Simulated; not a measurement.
## Geometry relaxation, with input and output: VSe (part 1 of 2)

System: VSe (P6₃/mmc, 4 atoms in the cell).
Method: DFT revPBE + D3(BJ), scalar-relativistic, plane waves, PAW, spin-polarised.

The structure derives from an entry of the Crystallography Open Database. It belongs to a series of runs on one base structure; here: volume 16.496 Å³/atom. Figures and captions count atoms from 1; the log counts them from 0 in places.

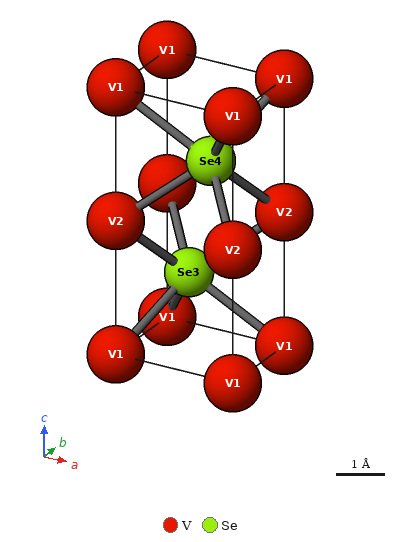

**Figure 1.** The starting structure (ball-and-stick view of the cell of the calculation, seen slightly off an axis; atoms are numbered from 1 in the order of the input). An atom can appear more than once, as a periodic image. Near neighbours in the periodic cell (some may lie outside the picture): V has 6 Se at 2.55 Å; Se has 6 V at 2.55 Å.

### Input file
```yaml
crystal:
  lattice:
    - [3.6336884443, 0.0, 0.0]
    - [-1.8168442222, 3.1468665022, 0.0]
    - [0.0, 0.0, 5.7706374173]
  atoms:
    - { symbol: V, position: [0.0, 0.0, 0.0], spin: 2.05 }
    - { symbol: V, position: [0.0, 0.0, 0.5], spin: 2.05 }
    - { symbol: Se, position: [0.3333333333, 0.6666666667, 0.25] }
    - { symbol: Se, position: [0.6666666667, 0.3333333333, 0.75] }
basis:
  ecutwfc: 420
  ecutrho_ratio: 4
kpoints:
  mp_grid: { grid: [8, 8, 4] }
hamiltonian:
  xc: revpbe
  dispersion: d3bj
scf:
  occupations: { method: gaussian, width: 0.05 }
output:
  forces: true
  stress: true
  eigenvalues: true
  populations: true
magnetization:
  spin_polarized: true
relax:
  f_tol: 0.01
  max_steps: 40
  cell: { stress_tol: 0.1, fix: [volume] }
```

Machine: 4 threads of Arm Neoverse V2, 24 GiB of memory available, shared host.

Launched with:
```bash
dft run input.yaml --threads 4 --pin off --max-ram 8192MiB --backend cpu --events-out ev --progress --plain --runs-dir out
```

### Output
```
Engine: dft, aarch64-unknown-linux-gnu
Pseudopotentials: kind: paw
Pseudopotential: V, paw, valence charge 13, recommended cutoff 420 eV (normal), V.paw
Pseudopotential: Se, paw, valence charge 16, recommended cutoff 420 eV (normal), Se.paw
Functional definition: revPBE
  parameter kappa = 1.245
  parameter beta = 0.06672455060314922
  exchange = pbe_x(kappa = kappa, mu = beta*pi^2/3)
  correlation = pbe_c(beta = beta)
Crystal: 4 atoms, lattice volume = 65.986 Å³
Basis set: ecut = 420 eV, 1279 PW (Γ), exchange–correlation on 50×50×80 points (8 copies of the dense FFT grid, shifted against one another)
Bands: 38, of which v1, the nominal top of the filled ones, is band 29 counted from 1 (28 counted from 0)
Symmetry: 24 space group operations
Space group: P63/mmc (ITA 194), of the structure as read, at distance tolerance 4.0e-5 Å
Magnetic group: BNS 194.263 (UNI 1493), of the structure as read, at distance tolerance 4.0e-5 Å
k-points: 30 of 256
Non-local potential: V, projectors of the file, l = 0: 3, l = 1: 2, l = 2: 3, l = 3: 1
Non-local potential: Se, projectors of the file, l = 0: 2, l = 1: 2, l = 2: 3, l = 3: 1
PAW form: soft (Blöchl's): semilocal exchange-correlation on the pseudo side does not see the compensation charge
PAW frozen core: V, regenerated for the run's functional, and the local potential with it (the file was generated under x = pbe(κ = 0.804, μ = 0.2195149727645171), c = pbe(β = 0.06672455060314922))
PAW frozen core: Se, regenerated for the run's functional, and the local potential with it (the file was generated under x = pbe(κ = 0.804, μ = 0.2195149727645171), c = pbe(β = 0.06672455060314922))
PAW one-centre angular grid: V, 590 points (default); XC on 64 Gauss nodes
PAW one-centre angular grid: Se, 590 points (default); XC on 64 Gauss nodes
Initial density: superposition of atomic densities (chi_scale 0.1, normalization cell, long waves kept (reshape's long-wave potential 0.00 eV rms))
Starting moments: Σ|m| = 4.1 μB on 2 of 4 sites
Initial wavefunctions: pseudopotential atomic-orbital guess
Functional: x = revpbe(κ = 1.245, μ = 0.2195149727645171), c = pbe(β = 0.06672455060314922)
SCF iter   1: F=—  HF=-16782.478724 eV  |F-HF|=—  |Δ(HF+E_count)|=         —  Δρ=6.04e-2 (↑6.04e-2 ↓4.22e-2)  dr2=8.52e0  dr2_m=1.91e-1  M=4.092 μB ∫|m|=4.309 μB  β_m=0.30  ethr=3.10e-3  ⟨swp⟩=4.8  Hψ=7232  notcnv=0
Mixer restart at iter 1: flushing history
preconditioner: auto → Kerker (q_TF=auto, 2.670 Å⁻¹)  [metal: Δε(μ)=0.013 eV  Ē_g=7.672 eV  σ=0.050 eV  W_gap=0.15  n_scr=22 (ndim 8)  ℏωp=21.4 eV  f_vac=0.000  D(μ)=5.68/eV (n_scr^D=66)]
spin=Collinear: Kerker preconditioning applied to the charge; magnetization (m = ρ↑ − ρ↓) channel mixes plain (no charge-response kernel on spin).
SCF iter   2: F=—  HF=-16783.674648 eV  |F-HF|=—  |Δ(HF+E_count)|=    1.20e0  Δρ=3.68e-2 (↑3.68e-2 ↓2.94e-2)  dr2=3.97e0  dr2_m=8.84e-2  M=4.063 μB ∫|m|=4.280 μB  β_m=0.54  ethr=3.10e-3  ⟨swp⟩=2.3  Hψ=3663  notcnv=0  defer=113
SCF iter   3: F=—  HF=-16783.955913 eV  |F-HF|=—  |Δ(HF+E_count)|=   2.81e-1  Δρ=1.11e-2 (↑1.11e-2 ↓9.25e-3)  dr2=3.56e-1  dr2_m=1.02e-2  M=4.138 μB ∫|m|=4.339 μB  β_m=0.71  ethr=3.10e-3  ⟨swp⟩=2.8  Hψ=3713  notcnv=0  defer=112
SCF iter   4: F=—  HF=-16783.816878 eV  |F-HF|=—  |Δ(HF+E_count)|=   1.39e-1  Δρ=5.18e-3 (↑5.18e-3 ↓4.56e-3)  dr2=5.00e-2  dr2_m=3.58e-4  M=4.228 μB ∫|m|=4.418 μB  β_m=0.85  ethr=6.14e-4  ⟨swp⟩=2.5  Hψ=3747  notcnv=0  defer=118
SCF iter   5: F=—  HF=-16783.857094 eV  |F-HF|=—  |Δ(HF+E_count)|=         —  Δρ=2.53e-3 (↑2.53e-3 ↓1.58e-3)  dr2=4.45e-3  dr2_m=1.93e-3  M=4.299 μB ∫|m|=4.495 μB  β_m=0.85  ethr=8.62e-5  ⟨swp⟩=3.0  Hψ=4400  notcnv=0  defer=118
Mixer restart at iter 5: flushing history
SCF iter   6: F=—  HF=-16783.857528 eV  |F-HF|=—  |Δ(HF+E_count)|=   4.34e-4  Δρ=9.60e-4 (↑9.60e-4 ↓9.46e-4)  dr2=1.45e-3  dr2_m=3.22e-4  M=4.324 μB ∫|m|=4.521 μB  β_m=0.93  ethr=7.67e-6  ⟨swp⟩=2.0  Hψ=4355  notcnv=0  defer=118
SCF iter   7: F=—  HF=-16783.857660 eV  |F-HF|=—  |Δ(HF+E_count)|=   1.32e-4  Δρ=8.01e-4 (↑8.01e-4 ↓4.47e-4)  dr2=6.82e-4  dr2_m=1.58e-4  M=4.342 μB ∫|m|=4.541 μB  β_m=0.96  ethr=2.50e-6  ⟨swp⟩=2.0  Hψ=3870  notcnv=0  defer=118
SCF iter   8: F=—  HF=-16783.857605 eV  |F-HF|=—  |Δ(HF+E_count)|=   5.50e-5  Δρ=6.10e-4 (↑6.10e-4 ↓2.36e-4)  dr2=1.25e-4  dr2_m=9.77e-5  M=4.344 μB ∫|m|=4.543 μB  β_m=0.98  ethr=1.18e-6  ⟨swp⟩=2.0  Hψ=3910  notcnv=0  defer=118
SCF iter   9: F=—  HF=-16783.857615 eV  |F-HF|=—  |Δ(HF+E_count)|=   1.01e-5  Δρ=1.22e-4 (↑1.22e-4 ↓7.87e-5)  dr2=2.66e-5  dr2_m=2.07e-6  M=4.344 μB ∫|m|=4.544 μB  β_m=0.99  ethr=2.15e-7  ⟨swp⟩=2.0  Hψ=3358  notcnv=0  defer=118
SCF iter  10: F=—  HF=-16783.857620 eV  |F-HF|=—  |Δ(HF+E_count)|=   4.86e-6  Δρ=1.32e-4 (↑1.32e-4 ↓5.76e-5)  dr2=6.00e-6  dr2_m=4.81e-6  M=4.342 μB ∫|m|=4.541 μB  β_m=0.96  ethr=4.59e-8  ⟨swp⟩=2.0  Hψ=3882  notcnv=0  defer=118
SCF iter  11: F=—  HF=-16783.857618 eV  |F-HF|=—  |Δ(HF+E_count)|=   1.30e-6  Δρ=1.76e-5 (↑8.55e-6 ↓1.76e-5)  dr2=4.55e-7  dr2_m=3.01e-8  M=4.343 μB ∫|m|=4.542 μB  β_m=0.98  ethr=1.04e-8  ⟨swp⟩=2.0  Hψ=3463  notcnv=0  defer=118
SCF iter  12: F=—  HF=-16783.857619 eV  |F-HF|=—  |Δ(HF+E_count)|=   3.65e-7  Δρ=5.29e-6 (↑5.29e-6 ↓5.05e-6)  dr2=9.87e-8  dr2_m=3.23e-9  M=4.342 μB ∫|m|=4.541 μB  β_m=0.99  ethr=7.85e-10  ⟨swp⟩=2.0  Hψ=2866  notcnv=0  defer=118
SCF iter  13: F=-16783.857619 eV  HF=-16783.857619 eV  |F-HF|=1.37e-8  |Δ(HF+E_count)|=   1.60e-8  Δρ=5.45e-6 (↑5.45e-6 ↓1.58e-6)  dr2=1.77e-8  dr2_m=6.03e-9  M=4.342 μB ∫|m|=4.541 μB  ethr=1.70e-10  ⟨swp⟩=7.5  Hψ=8561  notcnv=0
SCF 1 converged in 13 iterations: F = -16783.857619 eV  dr2 = 1.77e-8
  greatest PAW one-centre occupation: 1.000 electrons in one spin orbital (limit 2), on the Se atom at site 3 (counted from 0), in its partial waves of l = 2
relax step   1: F+E_penalty+E_count = -16783.85761881 eV  Δ(F+E_penalty+E_count) = +0.000e0 eV  max|allowed force component| = 3.469e-18 eV/Å  Δτ_max = 0.0000 Å  P = -0.101 GPa  Ω = 65.986 Å³  fix = [volume]  reactions: volume -0.101 GPa  (13 SCF iters, dr2 threshold 1.00e-7 eV, accepted)
Initial density: handed on by an earlier stage of this run
Starting moments: Σ|m| = 4.1 μB on 2 of 4 sites; this step starts from the density that it was given
Initial wavefunctions: pseudopotential atomic-orbital guess (no wavefunctions were taken with the density)
iter 1 solved again at ethr=3.22e-8 eV; its pass at ethr=3.10e-3 eV (dr2=1.87e-5 eV) is discarded
SCF iter   1: F=—  HF=-16783.857615 eV  |F-HF|=—  |Δ(HF+E_count)|=         —  Δρ=4.69e-6 (↑4.69e-6 ↓2.84e-6)  dr2=3.63e-9  dr2_m=8.09e-9  M=4.342 μB ∫|m|=4.541 μB  β_m=0.65  ethr=3.22e-8  ⟨swp⟩=3.2  Hψ=13860  notcnv=0
preconditioner: auto → none  [metal: Δε(μ)=0.025 eV  Ē_g=8.176 eV  σ=0.050 eV  W_gap=0.28  n_scr=2 (ndim 8)  ℏωp=21.4 eV  f_vac=0.000  D(μ)=4.18/eV (n_scr^D=36)]
SCF iter   2: F=—  HF=-16783.857619 eV  |F-HF|=—  |Δ(HF+E_count)|=   4.11e-6  Δρ=1.76e-6 (↑1.02e-6 ↓1.76e-6)  dr2=5.38e-10  dr2_m=1.03e-9  M=4.342 μB ∫|m|=4.541 μB  β_m=0.55  ethr=6.26e-12  ⟨swp⟩=2.6  Hψ=4137  notcnv=0
SCF iter   3: F=—  HF=-16783.857619 eV  |F-HF|=—  |Δ(HF+E_count)|=  6.11e-10  Δρ=2.51e-6 (↑2.51e-6 ↓1.58e-6)  dr2=8.67e-10  dr2_m=2.46e-9  M=4.342 μB ∫|m|=4.541 μB  β_m=0.76  ethr=1.00e-12  ⟨swp⟩=2.0  Hψ=4043  notcnv=0
SCF iter   4: F=—  HF=-16783.857619 eV  |F-HF|=—  |Δ(HF+E_count)|=  9.93e-10  Δρ=3.65e-7 (↑3.19e-7 ↓3.65e-7)  dr2=3.25e-10  dr2_m=8.42e-12  M=4.342 μB ∫|m|=4.541 μB  β_m=0.70  ethr=1.00e-12  ⟨swp⟩=2.5  Hψ=4105  notcnv=0
SCF iter   5: F=—  HF=-16783.857619 eV  |F-HF|=—  |Δ(HF+E_count)|=  4.73e-11  Δρ=1.14e-7 (↑1.14e-7 ↓8.36e-8)  dr2=9.93e-12  dr2_m=2.00e-12  M=4.342 μB ∫|m|=4.541 μB  β_m=0.76  ethr=1.00e-12  ⟨swp⟩=2.0  Hψ=3904  notcnv=0
SCF iter   6: F=-16783.857619 eV  HF=-16783.857619 eV  |F-HF|=1.82e-11  |Δ(HF+E_count)|=  6.18e-11  Δρ=1.41e-7 (↑1.41e-7 ↓4.73e-8)  dr2=2.56e-11  dr2_m=2.45e-12  M=4.342 μB ∫|m|=4.541 μB  ethr=1.00e-12  ⟨swp⟩=2.6  Hψ=6616  notcnv=0
SCF 2 converged in 6 iterations: F = -16783.857619 eV  dr2 = 2.56e-11
relax step   2: F+E_penalty+E_count = -16783.85761882 eV  Δ(F+E_penalty+E_count) = -1.383e-8 eV  max|allowed force component| = 6.361e-18 eV/Å  Δτ_max = 0.0000 Å  P = -0.102 GPa  Ω = 65.986 Å³  fix = [volume]  reactions: volume -0.102 GPa  stress off target by 5.48e-2 GPa on what of the cell is left free  SCF on the basis re-selected at this cell (its energy is not comparable with the rows above)  (6 SCF iters)
```

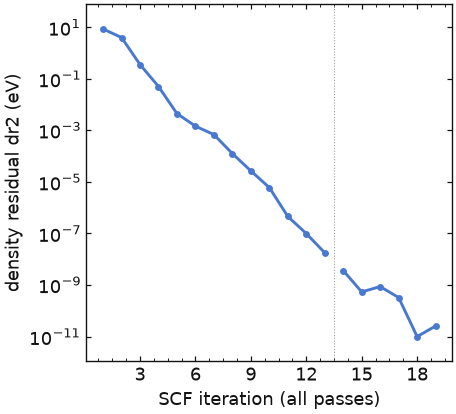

**Figure 2.** Convergence of the self-consistent field: density residual dr2 against the SCF iteration. The dotted lines part the SCF passes of the relaxation: geometry steps, rejected trials and re-solves on a re-selected basis. The passes take 13 and 6 iterations.

The run behind this (4 atoms in its input) took 6.1 s (wall time) on 4 threads of Arm Neoverse V2. The machine was shared, so the time is rough. The program was a development build.
